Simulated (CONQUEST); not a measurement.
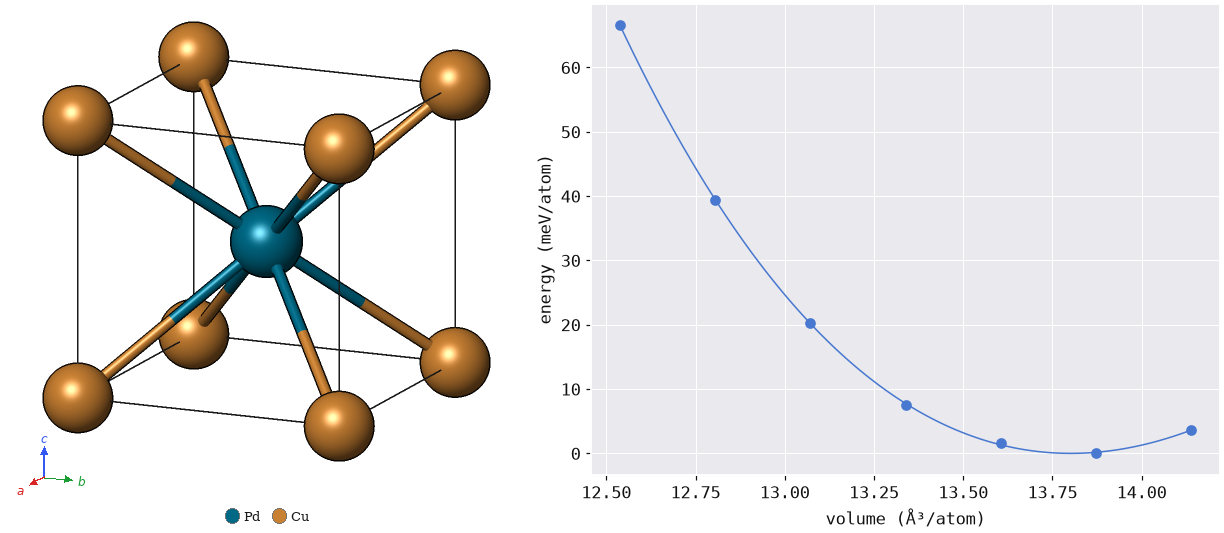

Plotted: energy against volume for CuPd, space group Pm-3m (No. 221). The conventional cell is drawn beside the plot.

Structure:
```
Pd Cu
1.0
     2.98800    0.00000    0.00000
     0.00000    2.98800    0.00000
     0.00000    0.00000    2.98800
Pd Cu
1 1
Direct
  0.50000 0.50000 0.50000
  0.00000 0.00000 0.00000
```

Computed with CONQUEST 1.3: DFT in numerical atomic orbitals with pseudopotentials, no spin polarisation; energies at scaled volumes of the given cell, shape and fractions fixed, counted from the fit's minimum, third-order Birch-Murnaghan fit. Level: PBE.

- k mesh: 8×8×8
- occupations: Fermi–Dirac
- smearing width: 0.05 eV
- potentials: PseudoDojo NC PBE
- program settings: basis DZP, grid points 32,32,32

This calculation gives: equilibrium volume 13.80 Å³/atom and bulk modulus 148 GPa.

Now Cu is replaced by In on all its sites, which gives InPd in the same structure. The second calculation uses k mesh 8×8×8. What happens?

The equilibrium volume rises from 13.80 to 18.26 Å³/atom (+32 %) and the bulk modulus falls from 148 to 113 GPa (−24 %).

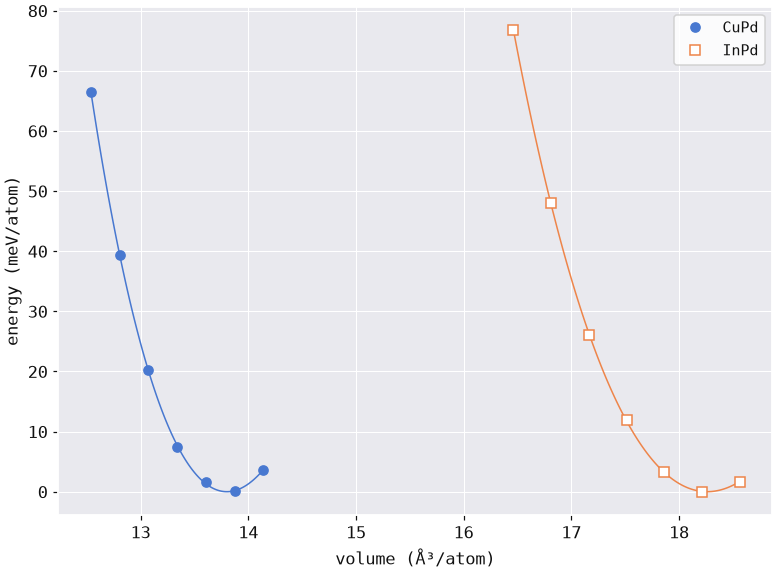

The two results together.

V0 and the bulk modulus come from third-order Birch–Murnaghan fits.

Of two timed runs behind this (PBE equation of state), the shorter needed 9.3 min of wall time and the longer 12 min, on one thread of Intel Xeon Platinum 8488C (Sapphire Rapids). The hosts were shared with other jobs.
